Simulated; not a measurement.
# Charge states of Mo_Ge in Ge₃N₄

Mo on a Ge site (Mo_Ge) in Ge₃N₄ (P6₃/m), in a supercell of 56 atoms. The energies are PBEsol results of an electronic-structure code. Formation energies are given with chemical potentials of the pure elements. For Ge that is the Ge-rich limit. Other conditions shift all charge states alike, by an amount that depends on the compounds of Mo too. The solid line is the lowest formation energy, dotted lines continue each charge state, and the slope is the charge.

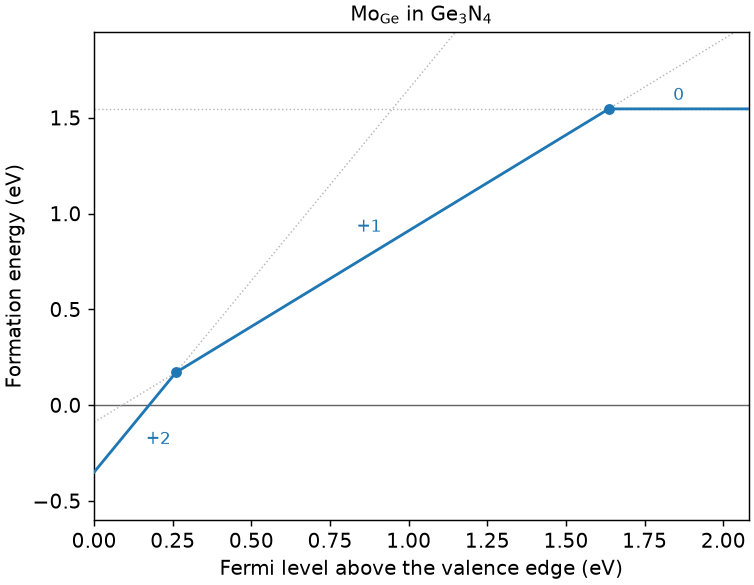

## Questions

1. Which charge state is the lowest with the Fermi level 1.2 eV above the valence edge, and what does the defect cost there?
2. Where is the level ε(+1/0)?
3. Does it act as a donor or an acceptor when the Fermi level is in the middle of the gap?

## Answers

1. +1, at 1.11 eV.
2. 1.64 eV above the valence edge, which is 0.44 eV below the conduction edge.
3. As a donor: it is positively charged.

Where a line runs below zero the crystal would take up the defect until the Fermi level has moved. Charge states from +2 to −1 were run. In charge state −1 carriers would sit in a band of the host, so it is left out. Charged states carry corrections for the periodic images and the potential's zero, of up to 1.24 eV. PBEsol gives a gap of 2.08 eV, probably less than the measured one, and it can misplace deep levels by several tenths of an eV. The chemical potential of Mo is that of the pure element; where a compound with the host's elements holds it more firmly, the true limit is lower, which raises all these energies alike and leaves the levels alone. The host's structure is taken as given; whether Ge₃N₄ has it at room conditions isn't tested.

Values given without a source come from calculations.

Wall times in the study that this comes from, which may hold more runs than are used here, all on 4 threads of Arm Neoverse V1, shared host:

| run | level | formula | atoms | charge | k-mesh | cutoff | runs | wall time |
| --- | --- | --- | --- | --- | --- | --- | --- | --- |
| relaxation of atoms | PBEsol, spin-polarised | Ge23MoN32 | 56 | -1 | 1×1×1 | 420 eV | 2 | 3.7 to 6.3 min each |
| relaxation of atoms | PBEsol | Ge23MoN32 | 56 | 0 | 1×1×1 | 420 eV | 1 | 2.7 min |
| relaxation of atoms | PBEsol, spin-polarised | Ge23MoN32 | 56 | 0 | 1×1×1 | 420 eV | 1 | 2.4 min |
| relaxation of atoms | PBEsol, spin-polarised | Ge23MoN32 | 56 | +1 | 1×1×1 | 420 eV | 1 | 2.9 min |
| relaxation of atoms | PBEsol | Ge23MoN32 | 56 | +2 | 1×1×1 | 420 eV | 1 | 70 s |
| relaxation of atoms | PBEsol | Ge3N4 | 28 | 0 | 1×1×2 | 420 eV | 1 | 9.9 s |
| SCF and bands | PBEsol | Ge3N4 | 14 | 0 | 4×4×9 | 420 eV | 2 | 83 to 84 s each |
| SCF and fields at the nuclei, from a saved state | PBEsol, spin-polarised | Ge23MoN32 | 56 | -1 | 2×2×2 | 420 eV | 2 | 2.6 to 2.7 min each |
| SCF, from a saved state | PBEsol | Ge23MoN32 | 56 | 0 | 2×2×2 | 420 eV | 5 | 76 s to 1.9 min each |
| SCF and fields at the nuclei, from a saved state | PBEsol, spin-polarised | Ge23MoN32 | 56 | 0 | 2×2×2 | 420 eV | 1 | 2.6 min |
| SCF and fields at the nuclei, from a saved state | PBEsol, spin-polarised | Ge23MoN32 | 56 | +1 | 2×2×2 | 420 eV | 1 | 2.4 min |
| SCF, from a saved state | PBEsol | Ge23MoN32 | 56 | +2 | 2×2×2 | 420 eV | 1 | 74 s |
| SCF | PBEsol | Ge3N4 | 28 | 0 | 2×2×4 | 420 eV | 1 | 18 s |
| place-levels (post-processing) | PBEsol | Ge23MoN32 | 56 | 0 | – | – | 1 | 0.74 s |

Each time is that of one step. Some steps read the files of earlier runs, which need not all be listed here.
